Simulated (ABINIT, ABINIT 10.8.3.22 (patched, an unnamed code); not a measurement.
**Converging GW for AlGaN2 (P3m1) in ABINIT**

What does each rung of G0W0 on AlGaN2 (P3m1) cost, and what does it buy?

Main program and level: ABINIT 10.8.3.22 (patched build); LDA and many-body steps on it, plane waves.

### Step 1. The structure

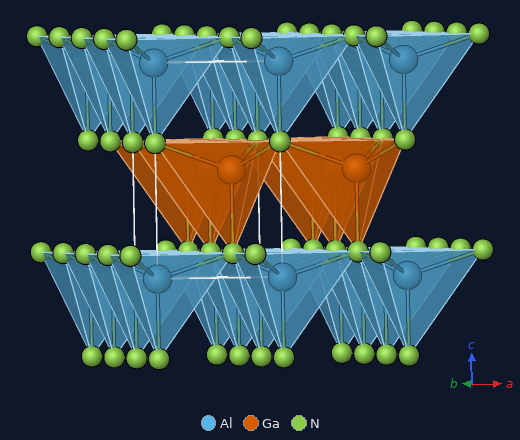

Start, viewed slightly off an axis; aluminium blue, gallium orange, nitrogen green. 2×3×1 cells are drawn. Some periodic images of atoms are drawn too.

The cell and positions are those that the Materials Project relaxed with its own functionals (PBE, PBE+U or r2SCAN), kept fixed.

### Step 2. Empty states on the mesh, 3×3×2 mesh, 91 bands

This step: ABINIT 10.8.3.22 (patched build); DFT, LDA, plane waves, norm-conserving pseudopotentials.

The sums over transitions need many empty states on a uniform mesh; this step solves for them.

Input file run.abi:

```
acell 3*1.0 Angstrom
rprim 
  3.145282644058 -0.000000000015 0.000000000000
  -1.572641322016 2.723894671844 0.000000000000
  0.000000000000 0.000000000000 5.096893730000
ntypat 3
znucl 13 31 7
natom 4
typat 1 2 3 3
xred 
  0.000000000000 0.000000000000 0.999263770000
  0.666666666667 0.333333333333 0.497174210000
  0.666666666667 0.333333333333 0.111803640000
  0.000000000000 0.000000000000 0.628158390000
pp_dirpath "pseudos"
pseudos "Al.upf, Ga.upf, N.upf"
ecut 36
ngkpt 3 3 2
nshiftk 1
shiftk 0 0 0
kptopt 1
chksymbreak 0
iscf -2
irdden 1
istwfk *1
nband 91
nbdbuf 8
tolwfr 1e-09
nstep 60
prtvol 0
indata_prefix "in"
outdata_prefix "out"
tmpdata_prefix "tmp"
```

Run with:

```console
$ abinit run.abi > log
```

Numbers of over 12 decimals in the logs are rounded to 6 here.

What it wrote:

```text
.Version 10.8.3.22 of ABINIT. v10.8.2 released Aug 2026.

 Symmetries : space group P3 m 1 (#156); Bravais hP (primitive hexag.)
[... echo of the input left out ...]
== DATASET  1 ==================================================================
-   mpi_nproc: 1, omp_nthreads: -1 (-1 if OMP is not activated)

--- !DatasetInfo
iteration_state: {dtset: 1, }
dimensions: {natom: 4, nkpt: 6, mband: 91, nsppol: 1, nspinor: 1, nspden: 1, mpw: 3066, }
cutoff_energies: {ecut:  36.0, pawecutdg:  -1.0, }
[...]
2.51224    2.57121    2.58792    2.58792    2.60946    2.62896    2.62896    2.69460
   2.74802    2.74802    2.75007    2.77969    2.77969    2.80677    2.80678    2.80978
   2.82207    2.84261    2.84355
 prteigrs : prtvol=0 or 1, do not print more k-points.

== END DATASET(S) ==============================================================
================================================================================

 -outvars: echo values of variables after computation  --------
            nband          91
             nkpt           6
          spgroup         156
 [... the other variables as echoed above ...]

 Calculation completed.
```

Run time: 68 s. Hardware: 1 MPI rank of Arm Neoverse N1, shared host; peak memory 0.09 GiB.

This step gave:

```
gap                                                           : 2.921 eV
k of the valence top                                          : 0, 0, 0
k of the conduction bottom                                    : 0, 0, 0
least direct gap                                              : 2.921 eV
k points computed                                             : 6
lowest point of the top converged band, above the valence top : 69.1390 eV
```

On this mesh the gap is 2.921 eV.

The density comes from a self-consistent run that is not shown.

### Step 3. Screening, 3×3×2 mesh, 21 bands, screening to 62.6 eV

The RPA dielectric matrix is built and inverted for each q.

This step: RPA screening on LDA, plane waves, norm-conserving pseudopotentials.

Changes to run.abi since step 2:

```diff
@@ -22,10 +22,11 @@
 chksymbreak 0
-iscf -2
-irdden 1
 istwfk *1
-nband 91
-nbdbuf 8
-tolwfr 1e-09
-nstep 60
-prtvol 0
+occopt 1
+irdwfk 1
+optdriver 3
+nband 21
+ecuteps 2.3
+inclvkb 2
+awtr 1
+symchi 1
 indata_prefix "in"
```

Run with:

```console
$ abinit run.abi > log
```

What it wrote:

```text
.Version 10.8.3.22 of ABINIT. v10.8.2 released Aug 2026.

 Symmetries : space group P3 m 1 (#156); Bravais hP (primitive hexag.)
[... echo of the input left out ...]
== DATASET  1 ==================================================================
-   mpi_nproc: 1, omp_nthreads: -1 (-1 if OMP is not activated)

--- !DatasetInfo
iteration_state: {dtset: 1, }
dimensions: {natom: 4, nkpt: 6, mband: 21, nsppol: 1, nspinor: 1, nspden: 1, mpw: 3066, }
cutoff_energies: {ecut:  36.0, pawecutdg:  -1.0, }
electrons: {nelect:   2.60000000E+01, charge:   0.00000000E+00, occopt:   1.00000000E+00, tsmear:   1.00000000E-02, }

 SCREENING: Calculation of the susceptibility and dielectric matrices

 Based on a program developped by R.W. Godby, V. Olevano, G. Onida, and L. Reining.
 Incorporated in ABINIT by V. Olevano, G.-M. Rignanese, and M. Torrent.
.Using double precision arithmetic ; gwpc =  8

[... cell and pseudopotentials left out ...]
--------------------------------------------------------------------------------

 ==== K-mesh for the wavefunctions ====
 Number of points in the irreducible wedge :     6
[... list of points left out ...]
 Together with  6 symmetry operations and time-reversal symmetry
 yields    18 points in the full Brillouin Zone.

 ==== Q-mesh for the screening function ====
 Number of points in the irreducible wedge :     6
[... list of points left out ...]
 Together with  6 symmetry operations and time-reversal symmetry
 yields    18 points in the full Brillouin Zone.

 setmesh: FFT mesh size selected  =    18x   18x   36
          total number of points  =        11664

 vcoul_init : cutoff-mode = AUXILIARY_FUNCTION
 q-points for optical limit:   1
     1)      0.000010    0.000020    0.000030

- screening: taking advantage of time-reversal symmetry
- Maximum band index for partially occupied states nbvw = 13
- Remaining bands to be divided among processors   nbcw = 8
- Number of bands treated by each node ~8

 Number of electrons calculated from density =   26.0000; Expected =   26.0000
 average of density, n =  0.088231
 r_s =    1.3935
 omega_plasma =   28.6527 [eV]

 calculating chi0 at frequencies [eV] :
  1    0.000000E+00    0.000000E+00
  2    0.000000E+00    2.865274E+01

--------------------------------------------------------------------------------
  q-point number  1        q = ( 0.000000, 0.000000, 0.000000) [r.l.u.]
--------------------------------------------------------------------------------
[... chi0 elements left out ...]
 For q-point:  0.000010 0.000020 0.000030
  dielectric constant =   6.6506
  dielectric constant without local fields =   6.8947

  Average fulfillment of the sum rule on Im[epsilon] for q-point    1 :     14.97  [%]
[... wings left out ...]
  q-point number  2        q = ( 0.333333, 0.000000, 0.000000) [r.l.u.]
--------------------------------------------------------------------------------
[... chi0 elements left out ...]
  Average fulfillment of the sum rule on Im[epsilon] for q-point    2 :     22.43  [%]

 [... 4 further q-points ...]
```

Run time: 7.2 s. Hardware: 1 MPI rank; peak memory 0.15 GiB.

Numbers from this step:

| Property | Result |
| --- | --- |
| ε∞ with local fields, on this mesh, along the program's q direction | 6.651 |
| the same without local fields | 6.895 |
| plasma frequency | 28.65 eV |
| plane waves in the screening matrix | 43 |

Local fields lower ε∞ by 4 %. On a Γ-centred mesh this coarse the value itself is usually too large, while a short band sum pulls it down.

### Step 4. 21 bands, 62.6 eV

The self-energy is evaluated for the states that the input lists, and the levels follow from it, in one-shot runs by the linearised quasiparticle equation.

This step: G0W0 on LDA, plane waves, norm-conserving pseudopotentials.

Changes to run.abi since step 3:

```diff
@@ -25,8 +25,15 @@
 irdwfk 1
-optdriver 3
+optdriver 4
 nband 21
+gwcalctyp 0
+ecutsigx 36
+symsigma 1
+nkptgw 1
+kptgw 
+  0.0000000000 0.0000000000 0.0000000000
+bdgw 
+  12 15
 ecuteps 2.3
-inclvkb 2
-awtr 1
-symchi 1
+irdscr 1
+ppmodel 1
 indata_prefix "in"
```

Run with:

```console
$ abinit run.abi > log
```

What it wrote:

```text
.Version 10.8.3.22 of ABINIT. v10.8.2 released Aug 2026.

 Symmetries : space group P3 m 1 (#156); Bravais hP (primitive hexag.)
[... echo of the input left out ...]
== DATASET  1 ==================================================================
-   mpi_nproc: 1, omp_nthreads: -1 (-1 if OMP is not activated)

--- !DatasetInfo
iteration_state: {dtset: 1, }
dimensions: {natom: 4, nkpt: 6, mband: 21, nsppol: 1, nspinor: 1, nspden: 1, mpw: 3066, }
cutoff_energies: {ecut:  36.0, pawecutdg:  -1.0, }
electrons: {nelect:   2.60000000E+01, charge:   0.00000000E+00, occopt:   1.00000000E+00, tsmear:   1.00000000E-02, }

 SIGMA: Calculation of the GW corrections

 Based on a program developped by R.W. Godby, V. Olevano, G. Onida, and L. Reining.
 Incorporated in ABINIT by V. Olevano, G.-M. Rignanese, and M. Torrent.
.Using double precision arithmetic ; gwpc =  8

[... cell and pseudopotentials left out ...]
--------------------------------------------------------------------------------

 ==== K-mesh for the wavefunctions ====
 Number of points in the irreducible wedge :     6
[... list of points left out ...]
 Together with  6 symmetry operations and time-reversal symmetry
 yields    18 points in the full Brillouin Zone.

 ==== Q-mesh for screening function ====
 Number of points in the irreducible wedge :     6
[... list of points left out ...]
 Together with  6 symmetry operations and time-reversal symmetry
 yields    18 points in the full Brillouin Zone.

 vcoul_init : cutoff-mode = AUXILIARY_FUNCTION
 q-points for optical limit:   1
     1)      0.000010    0.000020    0.000030
 setmesh: FFT mesh size selected  =    27x   27x   54
          total number of points  =        39366

 Number of electrons calculated from density =   26.0000; Expected =   26.0000
 average of density, n =  0.088231
 r_s =    1.3935
 omega_plasma =   28.6527 [eV]

 === KS Band Gaps ===
  >>>> For spin  1
   Minimum direct gap =   2.9210 [eV], located at k-point      :   0.0000  0.0000  0.0000
   Fundamental gap    =   2.9210 [eV], Top of valence bands at :   0.0000  0.0000  0.0000
                                       Bottom of conduction at :   0.0000  0.0000  0.0000
 SIGMA fundamental parameters:
 PLASMON POLE MODEL  1
 number of plane-waves for SigmaX                 3027
 number of plane-waves for SigmaC and W             43
 number of plane-waves for wavefunctions          3027
 number of bands                                    21
 number of independent spin polarizations            1
 number of spinorial components                      1
 number of k-points in IBZ                           6
 number of q-points in IBZ                           6
 number of symmetry operations                       6
 number of k-points in BZ                           18
 number of q-points in BZ                           18
 number of frequencies for dSigma/dE                 9
 frequency step for dSigma/dE [eV]                0.25
 number of omega for Sigma on real axis              0
 max omega for Sigma on real axis  [eV]           0.00
 zcut for avoiding poles [eV]                     0.10

 EPSILON^-1 parameters (SCR file):
 dimension of the eps^-1 matrix on file             43
 dimension of the eps^-1 matrix used                43
 number of plane-waves for wavefunctions          3027
 number of bands                                    21
 number of q-points in IBZ                           6
 number of frequencies                               2
 number of real frequencies                          1
 number of imag frequencies                          1

 matrix elements of self-energy operator (all in [eV])

 Perturbative Calculation

--- !SelfEnergy_ee
iteration_state: {dtset: 1, }
kpoint     : [   0.000,    0.000,    0.000, ]
spin       : 1
KS_gap     :    2.921
QP_gap     :    4.054
Delta_QP_KS:    1.133
data: !SigmaeeData |
     Band     E0 <VxcDFT>   SigX SigC(E0)      Z dSigC/dE  Sig(E)    E-E0       E
       12   5.381 -17.816 -21.198   4.191   0.795  -0.258 -17.173   0.644   6.025
       13   5.381 -17.816 -21.198   4.191   0.795  -0.258 -17.173   0.644   6.025
       14   8.302 -13.907  -9.027  -2.735   0.829  -0.207 -12.130   1.777  10.079
       15  10.864 -12.213  -6.717  -2.859   0.842  -0.188  -9.993   2.220  13.085

== END DATASET(S) ==============================================================
================================================================================

 -outvars: echo values of variables after computation  --------
           etotal      0.0000000000E+00
            nband          21
             nkpt           6
          spgroup         156
 [... the other variables as echoed above ...]

 Calculation completed.
```

Run time: 4.8 s. Hardware: 1 MPI rank; peak memory 0.15 GiB.

Numbers from this step:

```yaml
g0w0_gap_on_the_points_computed: 4.054 eV
starting_gap_on_the_mesh: 2.921 eV
k_of_the_valence_top: 0, 0, 0
k_of_the_conduction_bottom: 0, 0, 0
z_at_the_valence_top: 0.795
z_at_the_conduction_bottom: 0.829
least_direct_g0w0_gap_on_the_computed_points: 4.054 eV
```

The gap on the mesh goes from 2.92 eV to 4.05 eV, a correction of +1.13 eV.

### Step 5. Screening, 3×3×2 mesh, 41 bands, screening to 114.3 eV

This step: RPA screening on LDA, plane waves, norm-conserving pseudopotentials.

Changes to run.abi since step 4:

```diff
@@ -25,15 +25,8 @@
 irdwfk 1
-optdriver 4
-nband 21
-gwcalctyp 0
-ecutsigx 36
-symsigma 1
-nkptgw 1
-kptgw 
-  0.0000000000 0.0000000000 0.0000000000
-bdgw 
-  12 15
-ecuteps 2.3
-irdscr 1
-ppmodel 1
+optdriver 3
+nband 41
+ecuteps 4.2
+inclvkb 2
+awtr 1
+symchi 1
 indata_prefix "in"
```

Run with:

```console
$ abinit run.abi > log
```

What it wrote:

```text
.Version 10.8.3.22 of ABINIT. v10.8.2 released Aug 2026.

 Symmetries : space group P3 m 1 (#156); Bravais hP (primitive hexag.)
[... echo of the input left out ...]
== DATASET  1 ==================================================================
-   mpi_nproc: 1, omp_nthreads: -1 (-1 if OMP is not activated)

--- !DatasetInfo
iteration_state: {dtset: 1, }
dimensions: {natom: 4, nkpt: 6, mband: 41, nsppol: 1, nspinor: 1, nspden: 1, mpw: 3066, }
cutoff_energies: {ecut:  36.0, pawecutdg:  -1.0, }
electrons: {nelect:   2.60000000E+01, charge:   0.00000000E+00, occopt:   1.00000000E+00, tsmear:   1.00000000E-02, }

 SCREENING: Calculation of the susceptibility and dielectric matrices

 Based on a program developped by R.W. Godby, V. Olevano, G. Onida, and L. Reining.
 Incorporated in ABINIT by V. Olevano, G.-M. Rignanese, and M. Torrent.
.Using double precision arithmetic ; gwpc =  8

[... cell and pseudopotentials left out ...]
--------------------------------------------------------------------------------

 ==== K-mesh for the wavefunctions ====
 Number of points in the irreducible wedge :     6
[... list of points left out ...]
 Together with  6 symmetry operations and time-reversal symmetry
 yields    18 points in the full Brillouin Zone.

 ==== Q-mesh for the screening function ====
 Number of points in the irreducible wedge :     6
[... list of points left out ...]
 Together with  6 symmetry operations and time-reversal symmetry
 yields    18 points in the full Brillouin Zone.

 setmesh: FFT mesh size selected  =    20x   20x   36
          total number of points  =        14400

 vcoul_init : cutoff-mode = AUXILIARY_FUNCTION
 q-points for optical limit:   1
     1)      0.000010    0.000020    0.000030

- screening: taking advantage of time-reversal symmetry
- Maximum band index for partially occupied states nbvw = 13
- Remaining bands to be divided among processors   nbcw = 28
- Number of bands treated by each node ~28

 Number of electrons calculated from density =   26.0000; Expected =   26.0000
 average of density, n =  0.088231
 r_s =    1.3935
 omega_plasma =   28.6527 [eV]

 calculating chi0 at frequencies [eV] :
  1    0.000000E+00    0.000000E+00
  2    0.000000E+00    2.865274E+01

--------------------------------------------------------------------------------
  q-point number  1        q = ( 0.000000, 0.000000, 0.000000) [r.l.u.]
--------------------------------------------------------------------------------
[... chi0 elements left out ...]
 For q-point:  0.000010 0.000020 0.000030
  dielectric constant =   6.6004
  dielectric constant without local fields =   7.1220

  Average fulfillment of the sum rule on Im[epsilon] for q-point    1 :     35.48  [%]
[... wings left out ...]
  q-point number  2        q = ( 0.333333, 0.000000, 0.000000) [r.l.u.]
--------------------------------------------------------------------------------
[... chi0 elements left out ...]
  Average fulfillment of the sum rule on Im[epsilon] for q-point    2 :     43.51  [%]

 [... 4 further q-points ...]
```

Wall time 17 s (1 MPI rank); peak memory 0.15 GiB.

This step gave:

```
ε∞ with local fields, on this mesh, along the program's q direction : 6.600
the same without local fields                                       : 7.122
plasma frequency                                                    : 28.65 eV
plane waves in the screening matrix                                 : 135
```

[end of part 1 of 2]

[Paths, hosts, dates, memory and timing lines, banners, echoed tables and standing remarks are left out of the program output.]

[Logs are printed without paths, hosts, clocks, repeated set-up lines and the standing remarks that a program may print on its own settings, such as how far it seeks lower states.]

[Runs of the session that timed out or met a known fault of the program may be left out.]

[Hosts, paths, dates, database ids (printed as entryN), source tags and the programs' standing remarks are cut or masked in the printed files.]

[G0W0 gaps are taken among the corrected bands and points alone; a level outside them can change the order at an edge.]

[Where the unnamed code stands beside ABINIT at settings called matched, ABINIT's density can come from a denser mesh and the files from another edition; pairs whose starting gaps differed by over 0.03 eV were left out, so agreement reads better than it is.]
